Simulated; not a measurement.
**Run report: TiGe₂, single-point calculation**

TiGe₂ (Cc, 6 atoms in the cell), computed with DFT r2SCAN, scalar-relativistic, plane waves, PAW, no spin polarisation.

The structure derives from an entry of the Crystallography Open Database. It belongs to a series of runs on one base structure; here: all Ti atoms moved -0.500 Å, as atom 1 towards its neighbour atom 3 (Ge) at 2.903 A. Figures and captions count atoms from 1; the log counts them from 0 in places.

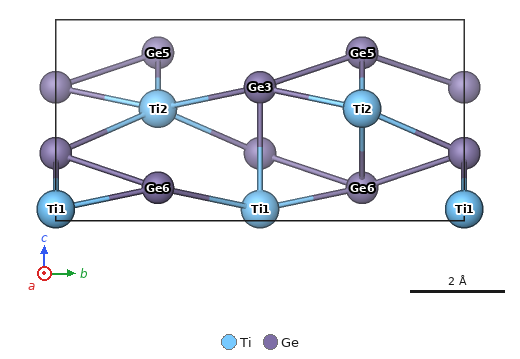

Fig. 1: The structure (ball-and-stick view of the cell 2 times as large as that of the calculation, set on its symmetry axes, along the a axis; atoms are numbered from 1 in the order of the input). An atom can appear more than once, as a periodic image.

### Summary

```json
{"quantity": "outcome", "value": "converged"}
{"quantity": "space group (tolerance 0.01 Å)", "value": "Cc (9)"}
{"quantity": "electrons treated", "value": "80"}
{"quantity": "free energy", "value": "−22220.9718 eV"}
{"quantity": "Fermi energy", "value": "13.899 eV"}
{"quantity": "gap on the k-point mesh", "value": "none (metallic)"}
{"quantity": "pressure", "value": "9.49 GPa"}
{"quantity": "largest force (length of the vector)", "value": "3.923 eV/Å"}
{"quantity": "hardware", "value": "1 thread of Intel Xeon (Granite Rapids), 192 GiB of memory available, shared host"}
{"quantity": "wall time", "value": "3 min"}
{"quantity": "peak memory", "value": "2.1 GiB"}
```

### Input
```yaml
crystal:
  lattice:
    - [0.0, 4.3765261732, 4.3090560501]
    - [2.5161788824, 0.0, 4.3090560501]
    - [2.5161788824, 4.3765261732, 0.0]
  atoms:
    - { symbol: Ti, position: [0.0572090544, -0.115053219, -0.0572090544] }
    - { symbol: Ti, position: [0.3072090544, 0.134946781, 0.1927909456] }
    - { symbol: Ge, position: [0.6678956265, 0.6678956265, 0.3321043735] }
    - { symbol: Ge, position: [0.3321043735, 0.3321043735, 0.6678956265] }
    - { symbol: Ge, position: [0.5821043735, 0.5821043735, 0.9178956265] }
    - { symbol: Ge, position: [0.9178956265, 0.9178956265, 0.5821043735] }
basis:
  ecutwfc: 500
kpoints:
  mp_grid: { grid: [12, 12, 12] }
hamiltonian:
  xc: r2scan
scf:
  occupations: { method: gaussian, width: 0.15 }
output:
  forces: true
  stress: true
  eigenvalues: true
```

Launched with:
```bash
dft run input.yaml --threads 1 --pin off --max-ram 2560MiB --backend cpu --events-out ev --progress --plain --runs-dir out
```

### Output
```
Engine: dft, x86_64-unknown-linux-gnu
Pseudopotentials: kind: paw
Pseudopotential: Ti, paw, valence charge 12, recommended cutoff 500 eV (meta_gga), Ti.paw
Pseudopotential: Ge, paw, valence charge 14, recommended cutoff 500 eV (meta_gga), Ge.paw
Functional definition: r2SCAN
  parameter k0 = 0.174
  parameter k1 = 0.065
  parameter a1 = 4.9479
  exchange = r2scan_x(k0 = k0, k1 = k1, a1 = a1)
  correlation = r2scan_c
Crystal: 6 atoms, lattice volume = 94.904 Å³
Basis set: ecut = 500 eV, 2397 PW (Γ), exchange–correlation on 180×160×160 points (64 copies of the dense FFT grid, shifted against one another)
Bands: 48, of which v1, the nominal top of the filled ones, is band 40 counted from 1 (39 counted from 0)
Symmetry: 2 space group operations
Space group: Cc (ITA 9), of the structure as read, at distance tolerance 4.6e-5 Å
k-points: 476 of 1728 (time reversal used)
Non-local potential: Ti, projectors of the file, l = 0: 3, l = 1: 2, l = 2: 3, l = 3: 1
Non-local potential: Ge, projectors of the file, l = 0: 2, l = 1: 2, l = 2: 3, l = 3: 1
PAW form: soft (Blöchl's): semilocal exchange-correlation on the pseudo side does not see the compensation charge
PAW frozen core: Ti, regenerated for the run's functional (the file was generated under x = pbe(κ = 0.804, μ = 0.2195149727645171), c = pbe(β = 0.06672455060314922))
PAW frozen core: Ge, regenerated for the run's functional (the file was generated under x = pbe(κ = 0.804, μ = 0.2195149727645171), c = pbe(β = 0.06672455060314922))
PAW one-centre angular grid: Ti, 590 points (default); XC on 160 Gauss nodes
PAW one-centre angular grid: Ge, 590 points (default); XC on 160 Gauss nodes
Initial density: superposition of atomic densities (neutral atoms: chi_scale 0, normalization atom), corrected by the library's trained network
Initial wavefunctions: pseudopotential atomic-orbital guess
Functional: x = r2scan, c = r2scan; τ floored in thin density (d = 2e-4 eV/Å³)
SCF iter   1: F=—  HF=-22220.868452 eV  |F-HF|=—  |Δ(HF+E_count)|=         —  Δρ=1.45e-2  dr2=2.45e-1  dr2_τ=3.85e-2  ethr=1.77e-3  ⟨swp⟩=5.6  Hψ=90607  notcnv=0
preconditioner: auto → Kerker (q_TF=auto, 2.652 Å⁻¹)  [metal: Δε(μ)=0.004 eV  Ē_g=19.941 eV  σ=0.150 eV  W_gap=0.02  n_scr=34 (ndim 8)  ℏωp=30.5 eV  f_vac=0.000  D(μ)=2.17/eV (n_scr^D=12)]
SCF iter   2: F=—  HF=-22220.966160 eV  |F-HF|=—  |Δ(HF+E_count)|=   9.77e-2  Δρ=3.91e-3  dr2=8.71e-3  dr2_τ=4.19e-3  ethr=3.06e-4  ⟨swp⟩=2.0  Hψ=47730  notcnv=0  defer=822
SCF iter   3: F=—  HF=-22220.969476 eV  |F-HF|=—  |Δ(HF+E_count)|=   3.32e-3  Δρ=2.51e-3  dr2=3.54e-3  dr2_τ=2.16e-4  ethr=1.09e-5  ⟨swp⟩=3.0  Hψ=40541  notcnv=0  defer=822
SCF iter   4: F=—  HF=-22220.971716 eV  |F-HF|=—  |Δ(HF+E_count)|=   2.24e-3  Δρ=3.40e-4  dr2=8.68e-5  dr2_τ=3.61e-6  ethr=4.43e-6  ⟨swp⟩=2.0  Hψ=40172  notcnv=0  defer=822
SCF iter   5: F=—  HF=-22220.971822 eV  |F-HF|=—  |Δ(HF+E_count)|=   1.06e-4  Δρ=1.29e-4  dr2=1.90e-5  dr2_τ=4.15e-7  ethr=1.08e-7  ⟨swp⟩=2.0  Hψ=37294  notcnv=0  defer=822
SCF iter   6: F=—  HF=-22220.971823 eV  |F-HF|=—  |Δ(HF+E_count)|=   1.53e-6  Δρ=5.84e-5  dr2=3.65e-6  dr2_τ=1.66e-7  ethr=2.37e-8  ⟨swp⟩=2.0  Hψ=37292  notcnv=0  defer=822
SCF iter   7: F=—  HF=-22220.971824 eV  |F-HF|=—  |Δ(HF+E_count)|=   1.09e-6  Δρ=2.05e-5  dr2=6.31e-7  dr2_τ=1.85e-8  ethr=4.56e-9  ⟨swp⟩=3.0  Hψ=41794  notcnv=0  defer=822
SCF iter   8: F=—  HF=-22220.971824 eV  |F-HF|=—  |Δ(HF+E_count)|=   1.33e-7  Δρ=8.32e-6  dr2=1.25e-7  dr2_τ=2.41e-9  ethr=7.89e-10  ⟨swp⟩=2.0  Hψ=26697  notcnv=0  defer=822
SCF iter   9: F=-22220.971824 eV  HF=-22220.971824 eV  |F-HF|=2.75e-9  |Δ(HF+E_count)|=   7.24e-9  Δρ=1.82e-6  dr2=3.06e-9  dr2_τ=1.45e-10  ethr=1.25e-10  ⟨swp⟩=9.0  Hψ=80157  notcnv=0
SCF 1 converged in 9 iterations: F = -22220.971824 eV  dr2 = 3.06e-9
  greatest PAW one-centre occupation: 1.002 electrons in one spin orbital (limit 2), on the Ti atom at site 1 (counted from 0), in its partial waves of l = 1
SCF converged after 9 iterations
Free energy (F): -22220.971824 eV
Harris-Foulkes:  -22220.971824 eV  (|F-HF|=2.75e-9)
Internal energy: -22220.946756 eV  (E = F + TS)
E sigma→0 (E₀):  -22220.959290 eV
Entropy (-TS):   -0.025069 eV (-4.178 meV/atom)
Fermi energy:    13.898595 eV
--- Per-component energies (eV) ---
  E_band       = -653.054658
  E_kinetic    = 1002.930666
  E_local      = -9772.548694  (includes V_loc(G=0)·N_el)
  E_nonlocal   = 1693.696667
  E_hartree    = 4296.811874
  E_xc         = -469.328759
  E_vxc        = -548.186795  (∫ρ·V_xc dr)
  E_paw        = -10247.233940  (= ΣΔE_a)
  E_vpaw       = -1657.002507  (= ΣTr[D̂ρ^β])
  E_aug_tail   = 0.000249  (compensation charges beyond the density's cutoff)
  E_vtau       = 34.430424  (kinetic-family band-sum trace: ∫τ·v_τ [+ j·A + Jᵃ·Aᵃ] dr)
  E_ewald      = -8720.424843
  E_core_change = -4.849977  (= ΣΔE_core)
  E_smearing   = -0.025069  (= −TS)
  E_closure    = 0.000000  (closes the sum)
  Σ components = -22220.971824   (vs F -22220.971824, Δ=0.00e0)
--- Forces (eV/Å), atoms counted from 1 ---
  atom   1  Ti     3.35847703     0.60794895     1.93495703
  atom   2  Ti     3.35847703    -0.60794895     1.93495703
  atom   3  Ge    -0.96529137     1.78124291    -0.57445402
  atom   4  Ge    -2.39318163    -0.91133138    -1.36050558
  atom   5  Ge    -2.39318163     0.91133138    -1.36050558
  atom   6  Ge    -0.96529137    -1.78124291    -0.57445402
  max |Σ_I F_I| component: 8.05e-6 eV/Å
--- Stress (GPa, compression-positive) ---
       12.316637       0.000000       4.934853
        0.000000      11.131461       0.000000
        4.934853       0.000000       5.035231
  P = ⅓ Tr σ = 9.4944 GPa (94.944 kbar)
--- Band table (eV; the first three rows and the last of 476) ---
  k-point 0: bands = ["-45.1126", "-45.0938", "-20.4396", "-20.4335", "-20.3927", "-20.3701", "-20.3480", "-20.3292", "-11.3161", "-11.2918", "-11.2674", "-11.2315", "-11.2301", "-11.2030", "-11.1954", "-11.1909", "-11.1797", "-11.1741", "-11.1686", "-11.1489", "-11.1454", "-11.1373", "-11.1358", "-11.1208", "-11.1075", "-11.1031", "-11.0944", "-11.0532", "0.3516", "5.9445", "6.4136", "8.4127", "8.6532", "9.1829", "10.0423", "11.1022", "11.7183", "11.7266", "12.1810", "12.4497", "13.0349", "15.5794", "16.2199", "16.5570", "16.8948", "16.9420", "17.1350", "17.3579"]
  k-point 1: bands = ["-45.1123", "-45.0940", "-20.4399", "-20.4330", "-20.3933", "-20.3700", "-20.3482", "-20.3295", "-11.3160", "-11.2933", "-11.2665", "-11.2320", "-11.2284", "-11.2052", "-11.2006", "-11.1890", "-11.1799", "-11.1742", "-11.1678", "-11.1491", "-11.1435", "-11.1376", "-11.1338", "-11.1210", "-11.1074", "-11.1015", "-11.0937", "-11.0542", "0.4218", "5.8488", "6.3222", "7.9127", "9.0156", "9.3011", "10.0863", "11.1233", "11.4960", "11.7336", "12.4425", "12.5555", "13.0778", "15.5039", "16.1871", "16.5547", "16.7111", "16.8513", "17.0017", "17.3627"]
  k-point 2: bands = ["-45.1116", "-45.0947", "-20.4412", "-20.4313", "-20.3951", "-20.3698", "-20.3489", "-20.3300", "-11.3154", "-11.2963", "-11.2648", "-11.2371", "-11.2242", "-11.2117", "-11.2044", "-11.1902", "-11.1802", "-11.1742", "-11.1637", "-11.1488", "-11.1417", "-11.1368", "-11.1286", "-11.1207", "-11.1067", "-11.1020", "-11.0886", "-11.0572", "0.6302", "5.6193", "5.9904", "7.4112", "9.1270", "9.5553", "10.2047", "10.9714", "11.5525", "11.9281", "12.6023", "12.9304", "13.2310", "15.2915", "16.0715", "16.4013", "16.5203", "16.7388", "16.9226", "17.4025"]
  k-point 475: bands = ["-45.1031", "-45.1031", "-20.4223", "-20.4223", "-20.3952", "-20.3952", "-20.3425", "-20.3425", "-11.3061", "-11.3061", "-11.2533", "-11.2533", "-11.2363", "-11.2363", "-11.1992", "-11.1992", "-11.1823", "-11.1823", "-11.1442", "-11.1442", "-11.1298", "-11.1298", "-11.1241", "-11.1241", "-11.1045", "-11.1045", "-11.0688", "-11.0688", "2.3097", "2.3097", "7.2170", "7.2170", "8.9148", "8.9148", "11.2593", "11.2593", "11.5831", "11.5831", "12.9003", "12.9003", "15.0707", "15.0707", "16.2311", "16.2311", "16.6487", "16.6487", "17.2436", "17.2436"]
```

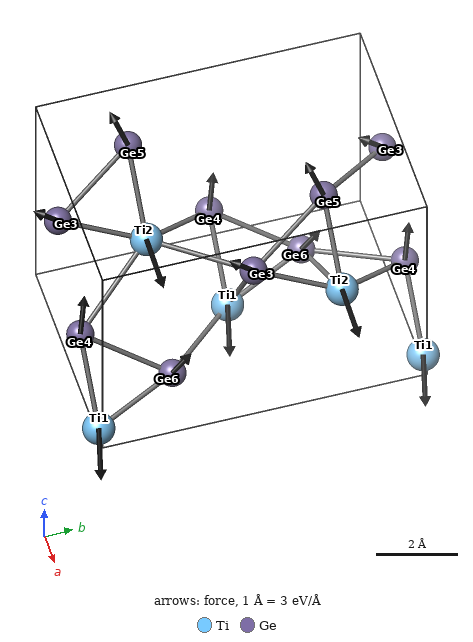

Fig. 2: Forces on the atoms as black arrows (ball-and-stick view of the cell 2 times as large as that of the calculation, set on its symmetry axes, seen at an oblique angle; atoms are numbered from 1 in the order of the input). The largest act on Ti1, Ti2 (3.92 eV/Å); Ge4, Ge5 (2.90 eV/Å); Ge3, Ge6 (2.11 eV/Å). The geometry is not a stationary point of this energy.

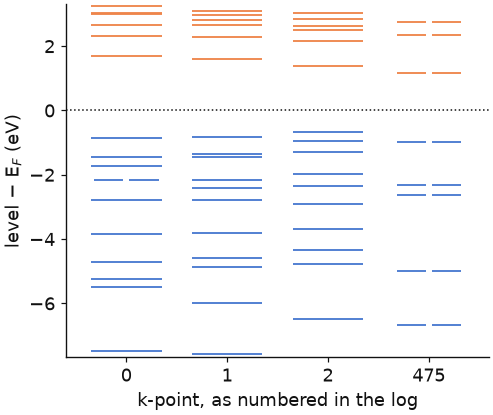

Fig. 3: Kohn–Sham levels near the Fermi level (dotted) at the few k-points that the log prints; levels within 0.02 eV of each other stand side by side. The system is metallic on the full mesh.
